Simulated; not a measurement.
# C₃H₃F₃: a spread of methods and bases, part 2 of 2

Gaussian basis; the settings change from run to run. Earlier steps stand in the parts before.

## (8) RPBE/def2-TZVPP

Set apart from the defaults: charge +1, multiplicity 2, a point charge of 2.00 e beside it, D3(BJ) with three-body dispersion.

The input, in.yaml:

```yaml
crystal:
  periodic: [false, false, false]
  atoms:
    - {symbol: C, position_ang: [-0.073063, -1.384098, 0.326146]}
    - {symbol: C, position_ang: [0.337545, -0.136217, 0.401419]}
    - {symbol: F, position_ang: [1.225442, 0.273479, 1.312698]}
    - {symbol: C, position_ang: [-0.071083, 1.001365, -0.483591]}
    - {symbol: F, position_ang: [-0.903517, 0.568737, -1.452554]}
    - {symbol: F, position_ang: [-0.726224, 1.938553, 0.245086]}
    - {symbol: H, position_ang: [-0.788828, -1.663514, -0.432648]}
    - {symbol: H, position_ang: [0.294536, -2.131244, 1.016496]}
    - {symbol: H, position_ang: [0.793691, 1.486737, -0.950152]}
basis:
  gaussian: {orbitals: def2-TZVPP, point_charges: [{charge: 2.00, position_ang: [5.488, -0.522, -0.268]}]}
total_charge: 1
magnetization: {spin_polarized: true, initial_magnetization: 1}
hamiltonian: {xc: {name: RPBE}, dispersion: d3bjatm}
output: {forces: true}
```

On the command line:

```sh
$ dft run in.yaml --threads 4 --pin off --events-out ev --progress --plain --max-ram 10444MiB
```

What it wrote:

```text
Functional definition: RPBE
  name "RPBE"
  cite "Hammer, Hansen & Nørskov, Phys. Rev. B 59, 7413 (1999) doi:10.1103/PhysRevB.59.7413"
  cite "Perdew, Burke & Ernzerhof, Phys. Rev. Lett. 77, 3865 (1996) doi:10.1103/PhysRevLett.77.3865"
  parameter kappa = 0.804
  parameter beta = 0.06672455060314922
  exchange = rpbe_x(kappa = kappa, mu = beta*pi^2/3)
  correlation = pbe_c(beta = beta)
1185 factors; their error is unknown
mean field evaluation 1: about -11290.1183 eV, gradient 4.9e1 eV
mean field evaluation 2: about -11276.8061 eV, gradient 7.8e1 eV
mean field evaluation 4: about -11297.7098 eV, gradient 7.2e0 eV
mean field evaluation 8: about -11297.9681 eV, gradient 1.2e0 eV
mean field evaluation 16: about -11297.9400 eV, gradient 8.9e-2 eV
mean field evaluation 32: about -11297.9400 eV, gradient 1.1e-4 eV
mean field -11297.94002082 eV, -415.1916377464 hartree, gradient 1.2e-5 eV, S^2 0.752923; 6 other end points of the search recorded, 0 dependent functions left out
the calculation of the forces begins
reference -11297.94005197 eV, -415.1916388912 hartree; 24, 23 occupied and 204, 205 virtual orbitals, 1185 factors
Total energy: -11298.69782034 eV, -415.2194863649 hartree
Atom 0 at    -0.073063    -1.384098     0.326146 Å, force    -1.022221    -3.926795     0.036832 eV/Å
Atom 1 at     0.337545    -0.136217     0.401419 Å, force     1.821651     4.502874     0.713773 eV/Å
Atom 2 at     1.225442     0.273479     1.312698 Å, force    -0.304677    -0.688181    -0.345060 eV/Å
Atom 3 at    -0.071083     1.001365    -0.483591 Å, force    -2.074127     0.760368    -0.031667 eV/Å
Atom 4 at    -0.903517     0.568737    -1.452554 Å, force     0.242320    -0.385080    -0.380237 eV/Å
Atom 5 at    -0.726224     1.938553     0.245086 Å, force     0.335707     0.154809     0.228933 eV/Å
Atom 6 at    -0.788828    -1.663514    -0.432648 Å, force    -0.384899    -0.183144    -0.327115 eV/Å
Atom 7 at     0.294536    -2.131244     1.016496 Å, force    -0.097111    -0.376725     0.369835 eV/Å
Atom 8 at     0.793691     1.486737    -0.950152 Å, force     0.639339     0.171446    -0.225680 eV/Å
Dipole moment:     0.034883    -0.912483     0.028845 e Å
```

Run time: 7 s. Hardware: 4 threads of Arm Neoverse V1, shared host.

Largest force 4.910 eV/Å, ⟨S²⟩ 0.753.

## (9) PBE0-DH/6-31++G**

Options: charge +1, multiplicity 2.

in.yaml: that of step 8 with these lines changed.

```diff
@@ -13,6 +13,6 @@
 basis:
-  gaussian: {orbitals: def2-TZVPP, point_charges: [{charge: 2.00, position_ang: [5.488, -0.522, -0.268]}]}
+  gaussian: {orbitals: "6-31++G**"}
 total_charge: 1
 magnetization: {spin_polarized: true, initial_magnetization: 1}
-hamiltonian: {xc: {name: RPBE}, dispersion: d3bjatm}
+hamiltonian: {xc: {name: PBE0-DH}}
 output: {forces: true}
```

The command is unchanged.

What it wrote:

```text
Functional definition: PBE0-DH
  name "PBE0-DH"
  cite "Brémond & Adamo, J. Chem. Phys. 135, 024106 (2011) doi:10.1063/1.3604569"
  cite "Perdew, Burke & Ernzerhof, Phys. Rev. Lett. 77, 3865 (1996) doi:10.1103/PhysRevLett.77.3865"
  parameter a = 1/2
  parameter c = 1/8
  exchange = (1 - a)*pbe_x + a*exact_x
  correlation = (1 - c)*pbe_c + c*(mp2_os + mp2_ss)
1132 factors; integrals over basis functions are off by at most 9.3e-4 eV
mean field evaluation 1: about -11278.3849 eV, gradient 3.7e1 eV
mean field evaluation 2: about -11278.4396 eV, gradient 3.7e1 eV
mean field evaluation 4: about -11282.8439 eV, gradient 5.1e0 eV
mean field evaluation 8: about -11282.9479 eV, gradient 1.6e-1 eV
mean field evaluation 16: about -11282.9490 eV, gradient 1.6e-3 eV
mean field -11282.94897774 eV, -414.6407270743 hartree, gradient 6.1e-6 eV, S^2 0.753258; 0 other end points of the search recorded, 0 dependent functions left out
6 core orbitals not correlated: weight in the atoms' cores, before any rotation towards them, 1.000 or more for the frozen orbitals, at most 0.000 for the correlated occupied ones
reference -11282.94900897 eV, -414.6407282222 hartree; 18, 17 occupied and 108, 109 virtual orbitals, 1132 factors
second order -29.70007723 eV of doubles, -0.00000000 eV of singles
the calculation of the forces begins
Total energy: -11286.66151863 eV, -414.7771604355 hartree
Atom 0 at    -0.073063    -1.384098     0.326146 Å, force    -1.146077    -4.598787     0.149286 eV/Å
Atom 1 at     0.337545    -0.136217     0.401419 Å, force     3.075822     5.880604     1.954536 eV/Å
Atom 2 at     1.225442     0.273479     1.312698 Å, force    -1.883069    -1.361851    -1.745998 eV/Å
Atom 3 at    -0.071083     1.001365    -0.483591 Å, force    -1.007936     1.663187    -0.940656 eV/Å
Atom 4 at    -0.903517     0.568737    -1.452554 Å, force     0.434382    -0.318632     0.526297 eV/Å
Atom 5 at    -0.726224     1.938553     0.245086 Å, force     0.493772    -0.859311     0.009719 eV/Å
Atom 6 at    -0.788828    -1.663514    -0.432648 Å, force    -0.133245    -0.022115    -0.144370 eV/Å
Atom 7 at     0.294536    -2.131244     1.016496 Å, force     0.024544    -0.136705     0.089724 eV/Å
Atom 8 at     0.793691     1.486737    -0.950152 Å, force     0.141807    -0.246391     0.101463 eV/Å
Dipole moment:     0.371804    -1.169771     0.131517 e Å
```

Run time: 10 s. Hardware: 4 threads of Arm Neoverse V1, shared host; peak memory 0.8 GiB.

Largest force 6.918 eV/Å, ⟨S²⟩ 0.753.

## (10) wB97M-V/6-31G

in.yaml: that of step 9 with these lines changed.

```diff
@@ -13,6 +13,4 @@
 basis:
-  gaussian: {orbitals: "6-31++G**"}
-total_charge: 1
-magnetization: {spin_polarized: true, initial_magnetization: 1}
-hamiltonian: {xc: {name: PBE0-DH}}
+  gaussian: {orbitals: 6-31G}
+hamiltonian: {xc: {name: wB97M-V}}
 output: {forces: true}
```

The command is unchanged.

What it wrote:

```text
Functional definition: wB97M-V
  name "wB97M-V"
  cite "Mardirossian & Head-Gordon, J. Chem. Phys. 144, 214110 (2016) doi:10.1063/1.4952647"
  cite "Becke, J. Chem. Phys. 107, 8554 (1997) doi:10.1063/1.475007"
  cite "Vydrov & Van Voorhis, J. Chem. Phys. 133, 244103 (2010) doi:10.1063/1.3521275"
  # Of w^i u^j: cxij and so on, Table III.
  parameter omega = 0.3/bohr
  parameter cx = 0.15
  parameter cx01 = 1.007
  parameter cx10 = 0.259
  parameter css00 = 0.443
  parameter css04 = -1.437
  parameter css10 = -4.535
  parameter css20 = -3.390
  parameter css43 = 4.278
  parameter cos00 = 1.000
  parameter cos10 = 1.358
  parameter cos20 = 2.924
  parameter cos21 = -8.812
  parameter cos60 = -1.390
  parameter cos61 = 9.142
  parameter b = 6.0
  parameter c = 0.01
  gx(w, u) = 1 - cx + cx01*u + cx10*w
  gss(w, u) = css00 + css04*u^4 + css10*w + css20*w^2 + css43*w^4*u^3
  gos(w, u) = cos00 + cos10*w + (cos20 + cos21*u)*w^2 + (cos60 + cos61*u)*w^6
  exchange = spin_sum(e_x_unif_sr(omega)*gx(b97_w, b97_u_x)) + cx*exact_x_sr(omega) + exact_x_lr(omega)
  correlation = spin_sum(e_c_pw_mod_same_spin*gss(b97_w, b97_u_same))
      + integral(e_c_pw_mod_opposite_spin*gos(b97_w_opposite, b97_u_opposite)) + vv10(b, c)
702 factors; integrals over basis functions are off by at most 2.4e-4 eV
263 factors; integrals over basis functions are off by at most 3.5e-6 eV
mean field evaluation 1: about -11299.8610 eV, gradient 4.0e1 eV
mean field evaluation 2: about -11300.3328 eV, gradient 4.0e1 eV
mean field evaluation 4: about -11303.1602 eV, gradient 1.2e0 eV
mean field evaluation 8: about -11303.2891 eV, gradient 1.1e-1 eV
mean field evaluation 16: about -11303.2891 eV, gradient 6.4e-5 eV
mean field -11303.28910033 eV, -415.3882127926 hartree, gradient 6.4e-5 eV, S^2 0.000000; 0 other end points of the search recorded, 0 dependent functions left out
the calculation of the forces begins
reference -11303.28912235 eV, -415.3882136019 hartree; 24, 24 occupied and 36, 36 virtual orbitals, 702 factors
Total energy: -11303.28912235 eV, -415.3882136019 hartree
Atom 0 at    -0.073063    -1.384098     0.326146 Å, force    -0.189814    -0.325178    -0.087531 eV/Å
Atom 1 at     0.337545    -0.136217     0.401419 Å, force    -1.240591    -0.306019    -1.432769 eV/Å
Atom 2 at     1.225442     0.273479     1.312698 Å, force     1.530135     0.715936     1.581350 eV/Å
Atom 3 at    -0.071083     1.001365    -0.483591 Å, force     2.313445    -0.506156     0.295727 eV/Å
Atom 4 at    -0.903517     0.568737    -1.452554 Å, force    -1.365355    -0.904317    -1.653903 eV/Å
Atom 5 at    -0.726224     1.938553     0.245086 Å, force    -0.991424     1.521813     1.272951 eV/Å
Atom 6 at    -0.788828    -1.663514    -0.432648 Å, force    -0.030602    -0.088793    -0.024544 eV/Å
Atom 7 at     0.294536    -2.131244     1.016496 Å, force    -0.018830    -0.036948    -0.006826 eV/Å
Atom 8 at     0.793691     1.486737    -0.950152 Å, force    -0.006964    -0.070337     0.055546 eV/Å
Dipole moment:     0.176656    -0.298969    -0.153680 e Å
```

Wall time 3.7 s (4 threads of Arm Neoverse V1, shared host).

Largest force 2.387 eV/Å, dipole 1.82 D.

## (11) All runs side by side

```
              level  charge  multiplicity               geometry  functions  energy (eV)   time
   B2PLYP/def2-SVPD       1             2                 shaken        153   -11288.845    9 s
   PBE0/aug-cc-pVDZ       0             1                relaxed        165   -11299.721  3.5 s
LC-wPBE/aug-cc-pVDZ       0             1                relaxed        165   -11304.468  1.4 s
    rPW86-PBE/6-31G       0             1                relaxed         60   -11326.679  1.1 s
     r2SCAN0/STO-3G       0             1                relaxed         33   -11147.881  1.9 s
          RPA/6-31G       0             1                 shaken         60   -11273.646  0.9 s
    RPBE/def2-TZVPP       1             2  relaxed, point charge        228   -11298.698    7 s
  PBE0-DH/6-31++G**       1             2                relaxed        132   -11286.662   10 s
      wB97M-V/6-31G       0             1                relaxed         60   -11303.289  3.7 s
```

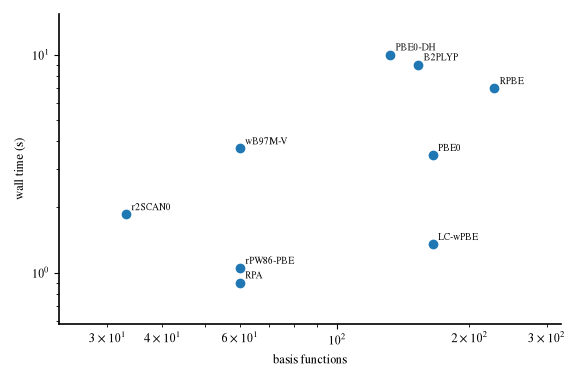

Wall time against the number of basis functions (shared host).

## (12) Results

What follows sums up all 2 parts.

```
                                         quantity                    value
                                             runs                        9
                                         quickest         RPA/6-31G, 0.9 s
                                          slowest  PBE0-DH/6-31++G**, 10 s
spread of total energies, same state and geometry                 178.8 eV
```

Run time spans a factor of 11, from RPA/6-31G to PBE0-DH/6-31++G**. The jobs differ in tasks and options as well as level. Total energies at one charge and spin differ by 179 eV between levels, so only differences within one level mean anything. At the PBE0-D4/def2-TZVP geometry and in the same state, runs without warnings or point charges leave forces up to 2.39 eV/Å (wB97M-V/6-31G).
